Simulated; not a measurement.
# Ta2O5 (Pmmm): band gap by G0W0 on HSE06

Wanted: the gap of Ta2O5 (Pmmm) with a many-body correction, and the time that it takes.

Program: the unnamed code. Level of theory: HSE06, then G0W0 on it, plane waves, PAW. Results are calculated unless marked as measured.

## Step 1: Set-up

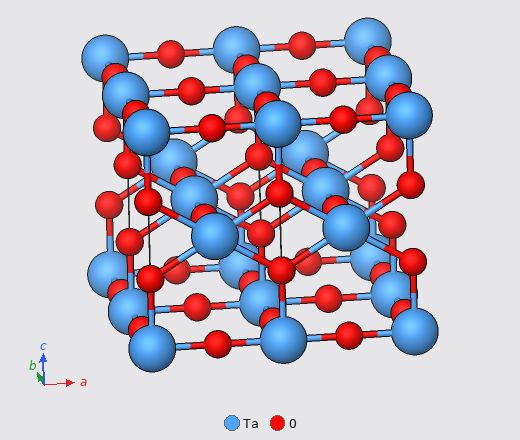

Start, viewed slightly off an axis; tantalum blue, oxygen red. 2×2×1 cells are drawn. Some periodic images of atoms are drawn too.

Geometry: measured cell, ions relaxed with LDA. The runs that relaxed it are not among those shown. Spin-orbit coupling is left out unless a step names it. The default PAW set here is soft_2. Its files were made with PBE.

## Step 2: The starting point: HSE06

HSE06 mixes in a quarter of exact exchange at short range.

This step: DFT, HSE06, plane waves, PAW.

The input, input.yaml:

```yaml
crystal:
  lattice:
    - [3.677, 0.0, 0.0]
    - [0.0, 3.897, 0.0]
    - [0.0, 0.0, 6.217]
  atoms:
    - { symbol: Ta, position: [0.5, 0.0, 0.5] }
    - { symbol: Ta, position: [0.0, 0.0, 0.0] }
    - { symbol: O, position: [0.0, 0.0, 0.3219194705] }
    - { symbol: O, position: [0.0, 0.0, 0.6780805295] }
    - { symbol: O, position: [0.5, 0.5, 0.5] }
    - { symbol: O, position: [0.5, 0.0, 0.0] }
    - { symbol: O, position: [0.0, 0.5, 0.0] }
kpoints:
  mp_grid: { grid: [4, 4, 2] }
  band_path:
    path:
      - [0.0, 0.0, 0.0]
      - [0.5, 0.0, 0.0]
      - [0.5, 0.5, 0.0]
      - [0.0, 0.5, 0.0]
      - [0.0, 0.0, 0.5]
      - [0.5, 0.0, 0.5]
      - [0.5, 0.5, 0.5]
      - [0.0, 0.5, 0.5]
      - [0.5, 0.5, 0.35]
    npoints: 1
hamiltonian:
  xc: hse06
scf:
  occupations: { method: fixed }
  n_extra_bands: 6
output:
  eigenvalues: true
```

Command:

```
$ dft run input.yaml --threads 3 --pin off --max-ram 92160MiB --backend cuda --events-out ev --progress --plain --runs-dir out --devices 1 --max-vram 13GiB  # rebuilt from the run's record
```

Numbers of over 12 decimals in the logs are rounded to 6 here.

What it wrote:

```text
scf.n_extra_bands = 6 over 28 filled bands (N_el = 56.0): the run solves 34 bands
GPUs: using 1 of 1 available (devices: 1).
Engine: dft, x86_64-unknown-linux-gnu
Pseudopotentials: kind: paw
Pseudopotential: Ta, paw, valence charge 13, recommended cutoff 420 eV (normal), Ta.paw
Pseudopotential: O, paw, valence charge 6, recommended cutoff 420 eV (normal), O.paw
Functional definition: HSE06
  parameter a = 0.25
  parameter omega = 0.11/bohr
  exchange = pbe_x - a*pbe_x_sr(omega) + a*exact_x_sr(omega)
  correlation = pbe_c
davidson cushion auto → on  (no smearing: the cushion is to keep the highest requested band from converging to the state above it; pin scf.eigensolver.cushion to override)
device memory: the entry about to start is reckoned to put 1.3 GiB on a device that reports 44.2 GiB free (of which the cap on the GPU budget leaves the run 13.0 GiB)
GPU FFT provider: cuFFT
GPU libraries: cuBLAS 13.8.2, cuFFT 12.4.0, cuSOLVER 12.3.4
Crystal: 7 atoms, lattice volume = 89.085 Å³
Basis set: ecut = 420 eV, 1749 PW (Γ)
Bands: 34, of which v1, the nominal top of the filled ones, is band 28 counted from 1 (27 counted from 0)
Symmetry: 8 space group operations
Space group: Pmmm (ITA 47), of the structure as read, at distance tolerance 4.5e-5 Å
k-points: 18 of 32
Non-local potential: Ta, projectors of the file, l = 0: 3, l = 1: 2, l = 2: 2, l = 3: 1
Non-local potential: O, projectors of the file, l = 0: 2, l = 1: 2, l = 2: 1
PAW form: soft (Blöchl's): semilocal exchange-correlation on the pseudo side does not see the compensation charge
PAW frozen core: Ta, regenerated for the run's functional, and the local potential with it (the file was generated under x = pbe(κ = 0.804, μ = 0.219515), c = pbe(β = 0.066725))
PAW frozen core: O, regenerated for the run's functional, and the local potential with it (the file was generated under x = pbe(κ = 0.804, μ = 0.219515), c = pbe(β = 0.066725))
PAW one-centre angular grid: Ta, 590 points (default); XC on 64 Gauss nodes
PAW one-centre angular grid: O, 110 points (default); XC on 96 Gauss nodes
Initial density: superposition of atomic densities (neutral atoms: chi_scale 0, normalization atom), corrected by the library's trained network
Initial wavefunctions: pseudopotential atomic-orbital guess
GPU buffer pool allocated for 30375 grid points (all kernels)
GPU transforms: local potential and band sums: pruned to the plane-wave sphere, on 25×27×45
Functional: x = pbe(κ = 0.804, μ = 0.219515), c = pbe(β = 0.066725), warm-up for x = pbe(κ = 0.804, μ = 0.219515) + 0.25 (exact − pbe) at short range (hse, ω = 0.207870 Å⁻¹), c = pbe(β = 0.066725); HSE06 as pw.x's `hse` composes it (authors' and Libxc's form: `xc: wpbeh`)
SCF iter   1: F=—  HF=-22706.710473 eV  |F-HF|=—  |Δ(HF+E_count)|=         —  Δρ=1.20e-2  dr2=1.68e-1  ethr=1.77e-3  ⟨swp⟩=5.9  Hψ=2743  notcnv=0
preconditioner: auto → none  [insulator: Δε(μ)=0.741 eV  Ē_g=10.625 eV  n_scr=20 (ndim 8)  ℏωp=24.9 eV  f_vac=0.093]
SCF iter   2: F=—  HF=-22706.704448 eV  |F-HF|=—  |Δ(HF+E_count)|=   6.02e-3  Δρ=1.29e-2  dr2=1.41e-1  ethr=3.00e-4  ⟨swp⟩=4.0  Hψ=1789  notcnv=0  defer=1
iter 3 solved again at ethr=6.23e-6 eV; its pass at ethr=2.52e-4 eV (dr2=3.49e-3 eV) is discarded
SCF iter   3: F=—  HF=-22706.674132 eV  |F-HF|=—  |Δ(HF+E_count)|=   3.03e-2  Δρ=2.52e-3  dr2=3.54e-3  ethr=6.23e-6  ⟨swp⟩=3.6  Hψ=3021  notcnv=0
SCF iter   4: F=—  HF=-22706.674665 eV  |F-HF|=—  |Δ(HF+E_count)|=   5.34e-4  Δρ=1.27e-3  dr2=1.21e-3  ethr=6.23e-6  ⟨swp⟩=3.0  Hψ=1522  notcnv=0
SCF iter   5: F=—  HF=-22706.674466 eV  |F-HF|=—  |Δ(HF+E_count)|=   1.99e-4  Δρ=3.45e-4  dr2=5.01e-5  ethr=2.16e-6  ⟨swp⟩=3.3  Hψ=1488  notcnv=0
SCF iter   6: F=—  HF=-22706.674492 eV  |F-HF|=—  |Δ(HF+E_count)|=   2.55e-5  Δρ=1.45e-4  dr2=2.06e-5  ethr=8.94e-8  ⟨swp⟩=3.1  Hψ=1648  notcnv=0
SCF iter   7: F=-22706.674489 eV  HF=-22706.674489 eV  |F-HF|=3.36e-8  |Δ(HF+E_count)|=   2.82e-6  Δρ=5.45e-5  dr2=1.63e-6  ethr=3.68e-8  ⟨swp⟩=3.0  Hψ=1437  notcnv=0
SCF 1 stopped early in 7 iterations: F = -22706.674489 eV  dr2 = 1.63e-6
  greatest PAW one-centre occupation: 0.998 electrons in one spin orbital (limit 2), on the Ta atom at site 1 (counted from 0), in its partial waves of l = 0
device memory: the entry about to start is reckoned to put 1.8 GiB on a device that reports 44.1 GiB free (of which the cap on the GPU budget leaves the run 13.0 GiB)
GPU FFT provider: cuFFT
GPU libraries: cuBLAS 13.8.2, cuFFT 12.4.0, cuSOLVER 12.3.4
Initial density: handed on by an earlier stage of this run
Initial wavefunctions: those handed on with the density
GPU buffer pool allocated for 30375 grid points (all kernels)
GPU transforms: local potential and band sums: pruned to the plane-wave sphere, on 25×27×45
Functional: x = pbe(κ = 0.804, μ = 0.219515) + 0.25 (exact − pbe) at short range (hse, ω = 0.207870 Å⁻¹), c = pbe(β = 0.066725); HSE06 as pw.x's `hse` composes it (authors' and Libxc's form: `xc: wpbeh`)
Exchange kernel: α = 0.2500, screened, ω = 0.2079 Å⁻¹, Wigner–Seitz truncation, v(0) = 1015.3749 eV·Å³, q-mesh 4×4×2, nearest image of the exchange supercell L = 12.43 Å, pair-density grid 18×24×30, without the augmentation charges, whose exchange is taken in its separable form by FFT convolution over the k-point mesh (sized by the pseudopotential files, 25×27×45 at the most), smooth part of the exact exchange by density-matrix convolution in up to 1.74 GiB of GPU memory as planned if the GPU has room (build and FFT work areas not counted)
Frozen-core exchange: fock
SCF iter   1: F=—  HF=-22706.905623 eV  |F-HF|=—  |Δ(HF+E_count)|=         —  Δρ=1.50e-2  dr2=3.41e-1  ethr=2.90e-8  ⟨swp⟩=8.3  Hψ=4077  notcnv=0
preconditioner: auto → none  [insulator: Δε(μ)=2.054 eV  Ē_g=12.801 eV  n_scr=20 (ndim 8)  ℏωp=24.9 eV  f_vac=0.094]
SCF iter   2: F=—  HF=-22706.825423 eV  |F-HF|=—  |Δ(HF+E_count)|=   8.02e-2  Δρ=1.28e-2  dr2=1.28e-1  ethr=2.90e-8  ⟨swp⟩=7.7  Hψ=3828  notcnv=0
SCF iter   3: F=—  HF=-22706.798743 eV  |F-HF|=—  |Δ(HF+E_count)|=   2.67e-2  Δρ=2.99e-3  dr2=9.52e-3  ethr=2.90e-8  ⟨swp⟩=6.9  Hψ=3287  notcnv=0
SCF iter   4: F=—  HF=-22706.827503 eV  |F-HF|=—  |Δ(HF+E_count)|=   2.88e-2  Δρ=2.37e-3  dr2=6.05e-3  ethr=2.90e-8  ⟨swp⟩=5.5  Hψ=2929  notcnv=0
SCF iter   5: F=—  HF=-22706.825746 eV  |F-HF|=—  |Δ(HF+E_count)|=   1.76e-3  Δρ=6.10e-4  dr2=2.29e-4  ethr=2.90e-8  ⟨swp⟩=5.7  Hψ=2799  notcnv=0
SCF iter   6: F=—  HF=-22706.826087 eV  |F-HF|=—  |Δ(HF+E_count)|=   3.41e-4  Δρ=4.45e-4  dr2=1.16e-4  ethr=2.90e-8  ⟨swp⟩=4.8  Hψ=2243  notcnv=0
SCF iter   7: F=-22706.826057 eV  HF=-22706.826058 eV  |F-HF|=1.56e-6  |Δ(HF+E_count)|=   2.88e-5  Δρ=8.54e-5  dr2=5.87e-6  ethr=2.90e-8  ⟨swp⟩=3.9  Hψ=1896  notcnv=0
SCF 2 stopped early in 7 iterations: F = -22706.826057 eV  dr2 = 5.87e-6
  greatest PAW one-centre occupation: 0.998 electrons in one spin orbital (limit 2), on the Ta atom at site 1 (counted from 0), in its partial waves of l = 1
hybrid outer 1: dexx = +3.300e-2 eV, tail = 5.55e-5 eV
GPU FFT provider: cuFFT
GPU libraries: cuBLAS 13.8.2, cuFFT 12.4.0, cuSOLVER 12.3.4
GPU buffer pool allocated for 30375 grid points (all kernels)
GPU transforms: local potential and band sums: pruned to the plane-wave sphere, on 25×27×45
Exchange kernel: α = 0.2500, screened, ω = 0.2079 Å⁻¹, Wigner–Seitz truncation, v(0) = 1015.3749 eV·Å³, q-mesh 4×4×2, nearest image of the exchange supercell L = 12.43 Å, pair-density grid 18×24×30, without the augmentation charges, whose exchange is taken in its separable form by FFT convolution over the k-point mesh (sized by the pseudopotential files, 25×27×45 at the most), smooth part of the exact exchange by density-matrix convolution in up to 1.74 GiB of GPU memory as planned if the GPU has room (build and FFT work areas not counted)
Frozen-core exchange: fock
SCF iter   1: F=—  HF=-22706.825438 eV  |F-HF|=—  |Δ(HF+E_count)|=         —  Δρ=9.89e-5  dr2=8.53e-6  ethr=4.95e-7  ⟨swp⟩=3.3  Hψ=1418  notcnv=0
preconditioner: auto → none  [insulator: Δε(μ)=1.476 eV  Ē_g=12.481 eV  n_scr=20 (ndim 8)  ℏωp=24.9 eV  f_vac=0.096]
iter 2 solved again at ethr=1.24e-9 eV; its pass at ethr=1.42e-8 eV (dr2=6.97e-7 eV) is discarded
SCF iter   2: F=—  HF=-22706.825436 eV  |F-HF|=—  |Δ(HF+E_count)|=   1.43e-6  Δρ=4.11e-5  dr2=8.54e-7  ethr=1.24e-9  ⟨swp⟩=2.2  Hψ=3042  notcnv=0
SCF iter   3: F=—  HF=-22706.825437 eV  |F-HF|=—  |Δ(HF+E_count)|=   9.15e-7  Δρ=2.27e-5  dr2=2.38e-7  ethr=1.24e-9  ⟨swp⟩=4.3  Hψ=1666  notcnv=0  defer=2
SCF iter   4: F=-22706.825437 eV  HF=-22706.825437 eV  |F-HF|=1.20e-8  |Δ(HF+E_count)|=   6.54e-8  Δρ=6.32e-6  dr2=2.44e-8  ethr=3.90e-10  ⟨swp⟩=3.0  Hψ=1439  notcnv=0
SCF 3 converged in 4 iterations: F = -22706.825437 eV  dr2 = 2.44e-8
hybrid outer 2: dexx = +1.195e-6 eV, tail = 6.74e-8 eV, Δε = 2.74e-3 eV (about 1.11e-4 eV left of the loop's levels)
the search or the solves at the SCF's close seem to have found levels that the self-consistency loop had missed (the run counts 2). By its estimate they hold under 1e-12 electrons; where the run keeps them, the occupations were computed again with them
device memory: the entry about to start is reckoned to put 0.5 GiB on a device that reports 43.9 GiB free (of which the cap on the GPU budget leaves the run 13.0 GiB)
NSCF: frozen V_eff on 9 k-points
hybrid SCF converged: 2 outer / 11 inner (+7 warm-up), last move |dexx| = 1.20e-6 eV, tail = 6.74e-8 eV
Stability not checked: this state was not tested for a lower state beside it, because the functional holds exact exchange (a hybrid, or Hartree-Fock), whose exchange loop this test does not read (fock_operator; see scf.lower_state_search)
Free energy (F): -22706.825437 eV
Frozen-core exchange: fock
Harris-Foulkes:  -22706.825437 eV  (|F-HF|=1.20e-8)
Internal energy: -22706.825437 eV  (E = F + TS)
E sigma→0 (E₀):  -22706.825437 eV
Fermi energy:    8.212371 eV
--- Per-component energies (eV) ---
  E_band       = -589.664273
  E_kinetic    = 1603.120453
  E_local      = -3721.298621  (includes V_loc(G=0)·N_el)
  E_nonlocal   = 265.935395
  E_hartree    = 1328.139669
  E_xc         = -641.497838
  E_vxc        = -694.630559  (∫ρ·V_xc dr)
  E_exx        = -169.084412  (= α·E_x^exact, valence–valence)
  E_paw        = -17575.865630  (= ΣΔE_a)
  E_vpaw       = -360.912754  (= ΣTr[D̂ρ^β])
  E_aug_tail   = 0.012545  (compensation charges beyond the density's cutoff)
  E_ewald      = -3789.447729
  E_core_change = -6.839271  (= ΣΔE_core)
  E_smearing   = -0.000000  (= −TS)
  E_closure    = -0.000000  (closes the sum)
  Σ components = -22706.825437   (vs F -22706.825437, Δ=0.00e0)
--- Band table (eV; the first three rows and the last of 18) ---
  k-point 0: bands = [... 24 lower, 6.6398, 7.3116, 7.3842, 7.5263, 10.0341, 10.3034, 10.7042, 11.8789, ... 2 higher]
  k-point 1: bands = [... 24 lower, 5.8859, 6.9722, 7.2929, 7.5215, 10.3222, 10.9440, 10.9632, 11.9897, ... 2 higher]
  k-point 2: bands = [... 24 lower, 5.9258, 6.6166, 6.8389, 7.2436, 10.1996, 11.9104, 11.9631, 12.1271, ... 2 higher]
  k-point 17: bands = [... 24 lower, 4.9171, 5.5254, 7.2729, 8.2124, 10.6284, 12.7952, 13.1391, 14.0226, ... 2 higher]
```

Wall time 26 s (1 × NVIDIA H100 80GB HBM3 (shared by 6 runs) with 3 threads of AMD EPYC 7R13 (Zen 3), shared host); peak memory 1.2 GiB; 42 s of CPU time.

In the SCF lines HF is the Harris–Foulkes energy and dr2 the Hartree energy of the density residual, in eV; the loop may stop once dr2 is under the threshold and the program's other checks hold. Hψ counts applications of the Hamiltonian.

Numbers from this step:

```yaml
gap: 1.476 eV
valence_top_at: R
conduction_bottom_at: X
least_direct_gap: 1.823 eV
exact_exchange_fraction: 0.25
```

Over mesh and listed points the gap is 1.476 eV, from k = (0.500, 0.500, 0.500) to k = (0.500, 0.000, 0.000). The least direct gap found is 1.823 eV, at k = (0.500, 0.500, 0.000).

[end of part 1 of 2]

[Paths, hosts, dates, memory and timing lines, banners, echoed tables and standing remarks are left out of the program output.]

[Logs are printed without paths, hosts, clocks, repeated set-up lines and the standing remarks that a program may print on its own settings, such as how far it seeks lower states.]

[Runs of the session that timed out or met a known fault of the program may be left out.]

[Cells called generated may have been cut or substituted from an entry of the Crystallography Open Database or the Materials Project.]

[Hosts, paths, dates, database ids (printed as entryN), source tags and the programs' standing remarks are cut or masked in the printed files.]

[Where an RPA ε∞ is given, it is that of the G0W0 mesh and is not shown converged in it. Names of k-points follow the symmetry that the program found, which can be lower than the space group named. Band edges on a path are those of the sampled points; other points can move an edge, and change direct to indirect where valleys lie close.]

[Hybrid gaps are those of their k-mesh and are not shown converged in it.]
